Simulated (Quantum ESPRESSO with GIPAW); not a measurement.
# Parts of the ¹⁷O shielding in SiO₂

SiO₂ in the tetragonal space group P4̄n2. The magnetic shielding tensors come from a GIPAW calculation (PBEsol, Quantum ESPRESSO), after the atoms had been relaxed in the given cell. The method adds up four parts: the currents of the core electrons, of the valence electrons as smooth waves, and two corrections for what these waves miss close to the nucleus, one diamagnetic and one paramagnetic.

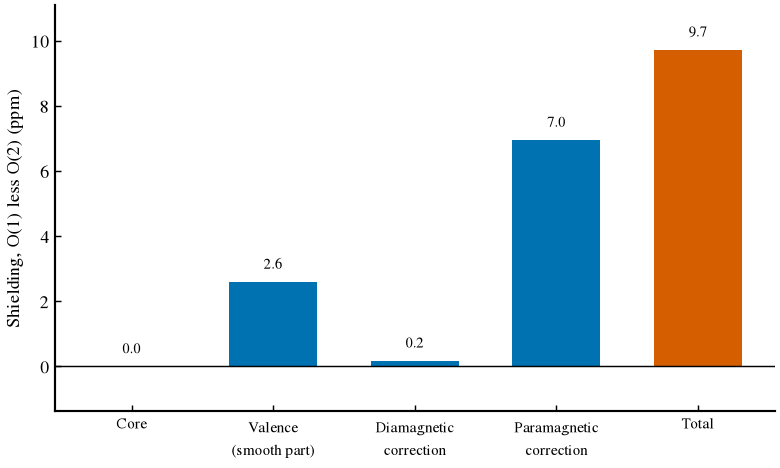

```
site                       neighbours   core  valence  diamagnetic corr. paramagnetic corr. shielding (ppm)
O(2)  the bridge Si–O–Si (angle 133°)  270.5     54.5               18.3              −153.0            190.4
O(3)  the bridge Si–O–Si (angle 127°)  270.5     54.9               18.3              −152.2            191.5
O(1)  the bridge Si–O–Si (angle 156°)  270.5     57.1               18.5              −146.0            200.1
```

O(1) is shielded by 9.7 ppm more than O(2). Most of this, 7.0 ppm, comes from the paramagnetic correction. The core part is that of the free atom and so the same on both. Paramagnetic currents need empty states that the field can mix in, so they answer to bonding far more than diamagnetic ones do. SiO₂ normally takes another structure (P3₁21).

Wall times in the study that this comes from, which may hold more runs than are used here (PBEsol, SiO2, 24 atoms, k-mesh 2×2×2, cutoff 55 Ry), all on 4 MPI ranks of Arm Neoverse V1, shared host:

| program | run | wall time |
| --- | --- | --- |
| Quantum ESPRESSO's pw.x | SCF | 2.1 min |
| Quantum ESPRESSO's gipaw.x | NMR shieldings | 4.3 min |

Each time is that of one step. Some steps read the files of earlier runs, which need not all be listed here.

[This study's Quantum ESPRESSO runs used a patched development version (8.0dev).]
